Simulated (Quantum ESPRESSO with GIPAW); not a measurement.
# 29Si and 17O NMR of SiO2, calculated

Wanted: NMR shieldings for each site of SiO2.

Main program and level: Quantum ESPRESSO with GIPAW 8.0dev (patched build); DFT, PBEsol, plane-wave PAW (pslibrary 1.0.0 recipes), scalar-relativistic, GIPAW; a patched development version of the program.

**1. The starting structure**

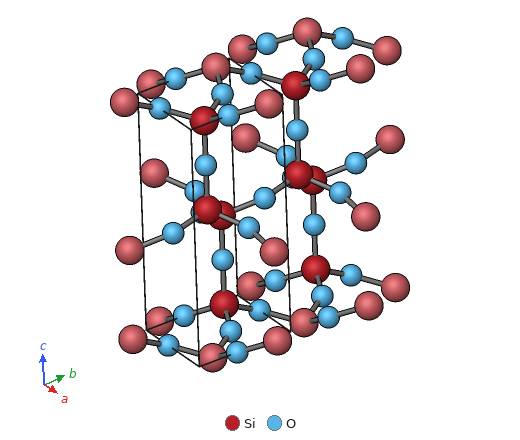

The cell as given, slightly off an axis (silicon red, oxygen blue). 1×2×1 cells are drawn. Some periodic images of atoms are drawn too.

The cell is a computed entry of the Materials Project; it need not be the form that is stable at ambient conditions.

This structure had its atoms relaxed beforehand (DFT, PBEsol, plane-wave PAW (pslibrary 1.0.0 recipes), Quantum ESPRESSO with GIPAW), starting from the database entry, since shieldings follow bond lengths closely.

**2. Self-consistent run**

First the ground state. The response equations take the occupied wavefunctions as exact, so conv_thr is set much tighter than for an energy. No empty states are asked for: the response is solved without them. The mesh has a spacing of 0.37 Å⁻¹ at most. The PAW files were made with ld1.x from the pslibrary 1.0.0 recipes, with GIPAW reconstruction switched on.

scf.in reads:

```
&control
  calculation = 'scf'
  prefix = 'x'
  outdir = './tmp/'
  pseudo_dir = './'
/
&system
  ibrav = 0
  nat = 12
  ntyp = 2
  ecutwfc = 55
  ecutrho = 330
  nbnd = 32
/
&electrons
  conv_thr = 1.0d-10
  mixing_beta = 0.7
  electron_maxstep = 100
/
ATOMIC_SPECIES
  Si 28.085 Si.pbesol-n-kjpaw_psl.1.0.0-gipaw.UPF
  O 15.999 O.pbesol-n-kjpaw_psl.1.0.0-gipaw.UPF
CELL_PARAMETERS angstrom
  5.06907389 0.00000000 0.00000000
  -2.53453694 4.38994676 0.00000000
  0.00000000 0.00000000 8.55848854
ATOMIC_POSITIONS crystal
  Si 0.33333333 0.66666667 0.43761295
  Si 0.33333333 0.66666667 0.06238705
  Si 0.66666667 0.33333333 0.56238705
  Si 0.66666667 0.33333333 0.93761295
  O 0.41414526 0.00000000 -0.00000000
  O 0.33333333 0.66666667 0.25000000
  O 0.66666667 0.33333333 0.75000000
  O -0.00000000 0.58585473 0.50000000
  O 0.58585473 0.58585473 -0.00000000
  O 0.58585473 -0.00000000 0.50000000
  O 0.41414526 0.41414526 0.50000000
  O 0.00000000 0.41414526 0.00000000
K_POINTS automatic
  4 4 2 1 1 1
```

Run with:

```sh
mpirun -np 4 pw.x -nk 4 -in scf.in > scf.out
```

Output:

```text
using ibrav=0 with symmetry is DISCOURAGED, use correct ibrav instead

     bravais-lattice index     =            0
     lattice parameter (alat)  =       9.5792  a.u.
     unit-cell volume          =    1285.2321 (a.u.)^3
     number of atoms/cell      =           12
     number of atomic types    =            2
     number of electrons       =        64.00
     number of Kohn-Sham states=           32
     kinetic-energy cutoff     =      55.0000  Ry
     charge density cutoff     =     330.0000  Ry
     scf convergence threshold =      1.0E-10
     mixing beta               =       0.7000
     number of iterations used =            8  plain     mixing
     Exchange-correlation= SLA-PW-PSX-PSC
                           (   1   4  10   8   0   0   0)
[...]
Si                4.00    28.08500     Si( 1.00)
     O                 6.00    15.99900     O ( 1.00)

     12 Sym. Ops. (no inversion) found ( 6 have fractional translation)
[...]
number of k points=     6
[...]
Dense  grid:   130065 G-vectors     FFT dimensions: (  60,  60,  96)

     Smooth grid:    70865 G-vectors     FFT dimensions: (  45,  45,  80)

     Check: negative core charge=   -0.000003

     Initial potential from superposition of free atoms

     starting charge      63.9978, renormalised to      64.0000
     Starting wfcs are   48 randomized atomic wfcs

     Self-consistent Calculation

     iteration #  1     ecut=    55.00 Ry     beta= 0.70
     Davidson diagonalization with overlap
     ethr =  1.00E-02,  avg # of iterations =  2.0

     total energy              =    -510.46191757 Ry
     estimated scf accuracy    <       3.80003200 Ry

     iteration #  2     ecut=    55.00 Ry     beta= 0.70
     Davidson diagonalization with overlap
     ethr =  5.94E-03,  avg # of iterations =  6.7

     total energy              =    -512.86304076 Ry
     estimated scf accuracy    <       1.50651101 Ry

     iteration #  3     ecut=    55.00 Ry     beta= 0.70
     Davidson diagonalization with overlap
     ethr =  2.35E-03,  avg # of iterations =  2.0

     total energy              =    -512.78541075 Ry
     estimated scf accuracy    <       0.41826083 Ry

[...]
total energy              =    -513.18736119 Ry
[...]
iteration # 24     ecut=    55.00 Ry     beta= 0.70
     Davidson diagonalization with overlap
     ethr =  2.65E-12,  avg # of iterations =  2.0

     total energy              =    -513.18736119 Ry
     estimated scf accuracy    <          3.9E-09 Ry

     iteration # 25     ecut=    55.00 Ry     beta= 0.70
     Davidson diagonalization with overlap
     ethr =  2.65E-12,  avg # of iterations =  6.7

     End of self-consistent calculation
     [one-electron energies left out]

!    total energy              =    -513.18736119 Ry
     total all-electron energy =     -3517.614337 Ry
     estimated scf accuracy    <          7.0E-11 Ry

     The total energy is the sum of the following terms:
     one-electron contribution =    -208.73930481 Ry
     hartree contribution      =     135.61801248 Ry
     xc contribution           =     -84.82327971 Ry
     ewald contribution        =    -143.67863183 Ry
     one-center paw contrib.   =    -211.56415732 Ry

     convergence has been achieved in  25 iterations
[...]
JOB DONE.
```

Wall time 88 s (4 MPI ranks of Arm Neoverse V1, shared host); peak memory 1.1 GiB.

It converged in 25 cycles to an estimated accuracy of 7e-11 Ry, on 6 irreducible k-points.

**3. Shieldings**

A uniform field breaks periodicity, so gipaw.x applies it as a wave of small q and takes the limit. It solves for the first-order states, builds the induced current and gets the field at each nucleus by Biot–Savart; the PAW spheres add what the smooth waves miss near the nuclei. pawproj makes the reconstruction use the PAW data sets' own projectors.

nmr.in reads:

```
&inputgipaw
  job = 'nmr'
  prefix = 'x'
  tmp_dir = './tmp/'
  restart_mode = 'from_scratch'
  verbosity = 'low'
  q_gipaw = 0.01
  spline_ps = .true.
  conv_threshold = 1.0d-11
  use_nmr_macroscopic_shape = .false.
  pawproj(1) = .true.
  pawproj(2) = .true.
/
```

Run with:

```sh
mpirun -np 4 gipaw.x -in nmr.in > nmr.out
```

Output:

```text
[banner, memory and clock lines left out]
[a note of our patched build left out]

     Parallelizing q-star over 1 images

     IMPORTANT: XC functional enforced from input :
     Exchange-correlation= PBESOL
                           (   1   4  10   8   0   0   0)
     Any further DFT definition will be discarded
     Please, verify this is what you really want

     Check: negative core charge=   -0.000003
[...]
WARNING: some symmetry operations do not permute x, y and z, so the susceptibility and the shape term are
     wrong: all shieldings move alike (in wurtzite BN nosym gave 13 and 6 ppm more at 3 and 6 points an axis).
     Run pw.x with nosym, and raise the mesh until the susceptibility stays

     alpha_pv=     38.4814 eV

     spline_ps is .false., expect some extrapolation errors

     q-space interpolation up to    66.00 Rydberg

     GIPAW job: nmr
     NMR macroscopic correction: no
[...]
Computing the magnetic susceptibility     isolve=0    ethr=  0.1000E-10
     Starting from scratch
     k-point #    1 of     6      pool #  1    cpu time:       1.2
[...]
End of magnetic susceptibility calculation

     f-sum rule (1st term):
           -60.2608          0.0000          0.0000
             0.0000        -60.2608          0.0000
             0.0000          0.0000        -60.2603

     f-sum rule (2nd term):
            -1.3837          0.0000          0.0000
             0.0000         -1.3837          0.0000
            -0.0000         -0.0000         -1.3844

     f-sum rule (should be   -61.6417):
           -61.6445          0.0000          0.0000
             0.0000        -61.6445          0.0000
            -0.0000         -0.0000        -61.6447

[... susceptibilities left out ...]
     Contributions to the NMR chemical shifts: -------------------------------

     Macroscopic shape contribution in ppm:                    0.00
             0.0000          0.0000          0.0000
             0.0000          0.0000          0.0000
             0.0000          0.0000          0.0000

     Core contribution in ppm:

     Atom  1  Si  pos: ( -0.000000  0.577350  0.738854)  core sigma:         836.91
     Atom  2  Si  pos: ( -0.000000  0.577350  0.105333)  core sigma:         836.91
     Atom  3  Si  pos: (  0.500000  0.288675  0.949519)  core sigma:         836.91
     Atom  4  Si  pos: (  0.500000  0.288675  1.583041)  core sigma:         836.91
     Atom  5  O   pos: (  0.414145  0.000000  0.000000)  core sigma:         270.50
     Atom  6  O   pos: ( -0.000000  0.577350  0.422093)  core sigma:         270.50
     Atom  7  O   pos: (  0.500000  0.288675  1.266280)  core sigma:         270.50
     Atom  8  O   pos: ( -0.292927  0.507365  0.844187)  core sigma:         270.50
     Atom  9  O   pos: (  0.292927  0.507365  0.000000)  core sigma:         270.50
     Atom 10  O   pos: (  0.585855  0.000000  0.844187)  core sigma:         270.50
     Atom 11  O   pos: (  0.207073  0.358660  0.844187)  core sigma:         270.50
     Atom 12  O   pos: ( -0.207073  0.358660  0.000000)  core sigma:         270.50

     Bare contribution in ppm:

     Atom  1  Si  pos: ( -0.000000  0.577350  0.738854)  bare sigma:         -25.32
[...]
Atom  2  Si  pos: ( -0.000000  0.577350  0.105333)  bare sigma:         -25.32
[...]
Atom  3  Si  pos: (  0.500000  0.288675  0.949519)  bare sigma:         -25.32
[...]
Atom  4  Si  pos: (  0.500000  0.288675  1.583041)  bare sigma:         -25.32
[...]
Atom  5  O   pos: (  0.414145  0.000000  0.000000)  bare sigma:          61.97
[...]
Atom  6  O   pos: ( -0.000000  0.577350  0.422093)  bare sigma:          62.54
[...]
Atom  7  O   pos: (  0.500000  0.288675  1.266280)  bare sigma:          62.54
[...]
Atom  8  O   pos: ( -0.292927  0.507365  0.844187)  bare sigma:          61.97
[...]
Atom  9  O   pos: (  0.292927  0.507365  0.000000)  bare sigma:          61.97
[...]
Atom 10  O   pos: (  0.585855  0.000000  0.844187)  bare sigma:          61.97
[...]
Atom 11  O   pos: (  0.207073  0.358660  0.844187)  bare sigma:          61.97
[...]
Atom 12  O   pos: ( -0.207073  0.358660  0.000000)  bare sigma:          61.97
[...]
Diamagnetic contribution in ppm:

     Atom  1  Si  pos: ( -0.000000  0.577350  0.738854)  dia sigma:           1.88
[...]
Atom  2  Si  pos: ( -0.000000  0.577350  0.105333)  dia sigma:           1.88
[...]
Atom  3  Si  pos: (  0.500000  0.288675  0.949519)  dia sigma:           1.88
[...]
Atom  4  Si  pos: (  0.500000  0.288675  1.583041)  dia sigma:           1.88
[...]
Atom  5  O   pos: (  0.414145  0.000000  0.000000)  dia sigma:          18.55
[...]
Atom  6  O   pos: ( -0.000000  0.577350  0.422093)  dia sigma:          18.76
[...]
Atom  7  O   pos: (  0.500000  0.288675  1.266280)  dia sigma:          18.76
[...]
Atom 11  O   pos: (  0.207073  0.358660  0.844187)  dia sigma:          18.55
[...]
Atom 12  O   pos: ( -0.207073  0.358660  0.000000)  dia sigma:          18.55
[...]
Paramagnetic contribution in ppm:

     Atom  1  Si  pos: ( -0.000000  0.577350  0.738854)  para sigma:        -372.86
[...]
Atom  2  Si  pos: ( -0.000000  0.577350  0.105333)  para sigma:        -372.86
[...]
Atom  3  Si  pos: (  0.500000  0.288675  0.949519)  para sigma:        -372.86
[...]
Atom  4  Si  pos: (  0.500000  0.288675  1.583041)  para sigma:        -372.86
[...]
Atom  5  O   pos: (  0.414145  0.000000  0.000000)  para sigma:          67.52
[...]
Atom  6  O   pos: ( -0.000000  0.577350  0.422093)  para sigma:          68.62
[...]
Atom  7  O   pos: (  0.500000  0.288675  1.266280)  para sigma:          68.62
[...]
Atom  8  O   pos: ( -0.292927  0.507365  0.844187)  para sigma:          67.52
[...]
Atom  9  O   pos: (  0.292927  0.507365  0.000000)  para sigma:          67.52
[...]
Atom 10  O   pos: (  0.585855  0.000000  0.844187)  para sigma:          67.52
[...]
Atom 11  O   pos: (  0.207073  0.358660  0.844187)  para sigma:          67.52
[...]
Atom 12  O   pos: ( -0.207073  0.358660  0.000000)  para sigma:          67.52
[...]
Paramagnetic US occ-occ contribution in ppm:

     Atom  1  Si  pos: ( -0.000000  0.577350  0.738854)  para_oo sigma:          -3.71
[...]
Atom  2  Si  pos: ( -0.000000  0.577350  0.105333)  para_oo sigma:          -3.71
[...]
Atom  3  Si  pos: (  0.500000  0.288675  0.949519)  para_oo sigma:          -3.71
[...]
Atom  4  Si  pos: (  0.500000  0.288675  1.583041)  para_oo sigma:          -3.71
[...]
Atom  5  O   pos: (  0.414145  0.000000  0.000000)  para_oo sigma:          -2.19
[...]
Atom  6  O   pos: ( -0.000000  0.577350  0.422093)  para_oo sigma:          -2.21
[...]
Atom  7  O   pos: (  0.500000  0.288675  1.266280)  para_oo sigma:          -2.21
[...]
Atom  8  O   pos: ( -0.292927  0.507365  0.844187)  para_oo sigma:          -2.19
[...]
Atom  9  O   pos: (  0.292927  0.507365  0.000000)  para_oo sigma:          -2.19
[...]
Atom 10  O   pos: (  0.585855  0.000000  0.844187)  para_oo sigma:          -2.19
[...]
Atom 11  O   pos: (  0.207073  0.358660  0.844187)  para_oo sigma:          -2.19
[...]
Atom 12  O   pos: ( -0.207073  0.358660  0.000000)  para_oo sigma:          -2.19
[...]
Paramagnetic US L_R Q_R contribution in ppm:

     Atom  1  Si  pos: ( -0.000000  0.577350  0.738854)  para_lq sigma:           2.46
[...]
Atom  2  Si  pos: ( -0.000000  0.577350  0.105333)  para_lq sigma:           2.46
[...]
Atom  3  Si  pos: (  0.500000  0.288675  0.949519)  para_lq sigma:           2.46
[...]
Atom  4  Si  pos: (  0.500000  0.288675  1.583041)  para_lq sigma:           2.46
[...]
Atom  5  O   pos: (  0.414145  0.000000  0.000000)  para_lq sigma:        -202.54
[...]
Atom  6  O   pos: ( -0.000000  0.577350  0.422093)  para_lq sigma:        -202.32
[...]
Atom  7  O   pos: (  0.500000  0.288675  1.266280)  para_lq sigma:        -202.32
[...]
Atom  8  O   pos: ( -0.292927  0.507365  0.844187)  para_lq sigma:        -202.54
[...]
Atom  9  O   pos: (  0.292927  0.507365  0.000000)  para_lq sigma:        -202.54
[...]
Atom 10  O   pos: (  0.585855  0.000000  0.844187)  para_lq sigma:        -202.54
[...]
Atom 11  O   pos: (  0.207073  0.358660  0.844187)  para_lq sigma:        -202.54
[...]
Atom 12  O   pos: ( -0.207073  0.358660  0.000000)  para_lq sigma:        -202.54
[...]
Total NMR chemical shifts in ppm: ---------------------------------------
     (adopting the Simpson convention for anisotropy and asymmetry)-----------

     Atom  1  Si  pos: ( -0.000000  0.577350  0.738854)  Total sigma:         439.35
           439.7904        -13.6668         -0.0000
            13.6668        439.7904          0.0000
            -0.0000          0.0000        438.4756

     Si      1    anisotropy:     -1.31    eta:    0.0000
[...]
Atom  2  Si  pos: ( -0.000000  0.577350  0.105333)  Total sigma:         439.35
[... its tensor is left out ...]
     Atom  3  Si  pos: (  0.500000  0.288675  0.949519)  Total sigma:         439.35
[... its tensor is left out ...]
     Atom  4  Si  pos: (  0.500000  0.288675  1.583041)  Total sigma:         439.35
[... its tensor is left out ...]
     Atom  5  O   pos: (  0.414145  0.000000  0.000000)  Total sigma:         213.81
           183.8887          0.0000         -0.0000
             0.0000        263.7890        -29.8363
            -0.0000        -30.5667        193.7436

     O       5    anisotropy:     91.81    eta:    0.0224
[...]
Atom  6  O   pos: ( -0.000000  0.577350  0.422093)  Total sigma:         215.88
           183.6591          0.0000         -0.0000
             0.0000        183.6591         -0.0000
            -0.0000         -0.0000        280.3245

     O       6    anisotropy:     96.67    eta:    0.0000
[...]
Atom  7  O   pos: (  0.500000  0.288675  1.266280)  Total sigma:         215.88
[... its tensor is left out ...]
     Atom  8  O   pos: ( -0.292927  0.507365  0.844187)  Total sigma:         213.81
[... its tensor is left out ...]
     Atom  9  O   pos: (  0.292927  0.507365  0.000000)  Total sigma:         213.81
[... its tensor is left out ...]
     Atom 10  O   pos: (  0.585855  0.000000  0.844187)  Total sigma:         213.81
[... its tensor is left out ...]
     Atom 11  O   pos: (  0.207073  0.358660  0.844187)  Total sigma:         213.81
[... its tensor is left out ...]
     Atom 12  O   pos: ( -0.207073  0.358660  0.000000)  Total sigma:         213.81
[... its tensor is left out ...]
```

Elapsed: 5.8 min, on 4 MPI ranks; peak memory 0.58 GiB.

The f-sum rule is met to 0.0030 of 61.6 (0.005 %). Converged shieldings require that this miss be small, but a small miss does not prove them. gipaw.x warns that with these symmetry operations the susceptibility and the shape term are unreliable; the other terms are not touched.

From the symmetric part of each tensor, with principal values σ11 ≤ σ22 ≤ σ33: σ_iso is their mean, the span is σ33 − σ11 and the skew 3(σ_iso − σ22)/span. (gipaw.x prints an anisotropy in another convention.)

| site | atom no. | atoms in cell | σ_iso (ppm) | span (ppm) | skew |
| --- | --- | --- | --- | --- | --- |
| Si | 1 | 4 | 439.4 | 1.3 | -1.00 |
| O(1) | 5 | 6 | 213.8 | 92.5 | 0.97 |
| O(2) | 6 | 2 | 215.9 | 96.7 | 1.00 |

The macroscopic shape term is switched off. For a spherical sample the valence susceptibility of this run would add about 6 ppm to every site, a rough estimate, since the susceptibility converges slowly and lacks part of the PAW terms, above all in hexagonal and trigonal cells. Differences within the crystal don't depend on it, but shieldings of different compounds can't be compared to better than a few ppm without it.

An axis of order three or more runs through Si and O(2), so two principal values coincide and the skew is ±1. In this run the largest span is that of O(2) (site symmetry 32), with principal values 183.7, 183.7 and 280.3 ppm.

17O also has a quadrupolar coupling here. It is not given: on PAW files the efg job of this gipaw.x leaves out the augmentation charge of neighbouring atoms and can miss by tens of per cent.

**4. Sites, surroundings and shifts**

Covalently bonded atoms count as neighbours within 1.18 times the sum of their radii. Otherwise a cation's neighbours lie within 1.2 times its shortest bond (1.3 for large cations, each anion's radius taken off where they differ), and an anion's are the cations that count it.

| site | atom no. | atoms in cell | surroundings | bonds (Å) | σ_iso (ppm) |
| --- | --- | --- | --- | --- | --- |
| Si | 1 | 4 | SiO4, Q4 | 1.61 to 1.62 | 439.4 |
| O(1) | 5 | 6 | bridging Si-O-Si, 149° | 1.617 | 213.8 |
| O(2) | 6 | 2 | bridging Si-O-Si, 180° | 1.606 | 215.9 |

The 2 O sites spread over 2.1 ppm in shielding, from O(1) (least shielded) to O(2).

**5. Other settings and structures**

Each row names what was changed: the structure as given shows what the relaxation did; another mesh tests the sampling of the zone; another functional shows how far the paramagnetic term hangs on the exchange-correlation form; another cutoff tests the basis.

Changes of σ_iso (ppm) against the run above (PBEsol, cutoffs 55 and 330 Ry, mesh 4×4×2, 29 min). Times are CPU times of pw.x and gipaw.x together, on 4 MPI ranks of Arm Neoverse V1, shared host; on a shared host they are rough.

| run | CPU time | f-sum miss | Si | O(1) | O(2) |
| --- | --- | --- | --- | --- | --- |
| structure as given | 29 min | 0.0030 | +1.7 | +1.9 | +1.9 |
| mesh 5×5×3 | 78 min | 0.0031 | -0.0 | -0.0 | -0.1 |
| PBE | 31 min | 0.0031 | +4.2 | +4.7 | +4.5 |
| cutoffs 45 and 330 Ry | 23 min | 0.015 | +0.1 | -0.5 | -0.5 |

The largest move is +4.7 ppm, on O(1), from PBE.

**6. Results**

- 29Si shielding without shape term: 439.4 ppm
- 17O shielding without shape term: 213.8, 215.9 ppm

In words: 29Si has one site (SiO4, Q4), with isotropic shielding 439.4 ppm (shape term left out). A shift needs a reference, δ = σ_ref − σ, fixed on measured compounds; for 29Si of this kind at this level too few were at hand, or they scattered too widely about a line, so none is given. Going to mesh 5×5×3 changes no isotropic shielding by more than 0.14 ppm, so the main run is converged in that respect. A higher cutoff was not carried through on these files. The cheaper run with cutoffs 45 and 330 Ry takes about 80 % of the time and is off by 0.069 ppm on Si, and by 0.49 ppm at most. The largest change with the functional is 4.7 ppm in absolute shielding; part of that drops out once each functional has its own reference line. This build of gipaw.x prints that it is not audited and that its numbers are no references by themselves. It also reports spline_ps as false although the input sets it; why was not traced.

[Banner, clock, file and message-heading lines were taken out of the pw.x and gipaw.x logs.]

[Logs are printed without paths, hosts, clocks, repeated set-up lines and the standing remarks that a program may print on its own settings, such as how far it seeks lower states.]

[Hosts, paths, dates, database ids (printed as entryN), source tags and the programs' standing remarks are cut or masked in the printed files.]

[Where no reference line passes its bar on scatter, no shift is given, so a measured shift of this compound may stand uncompared.]
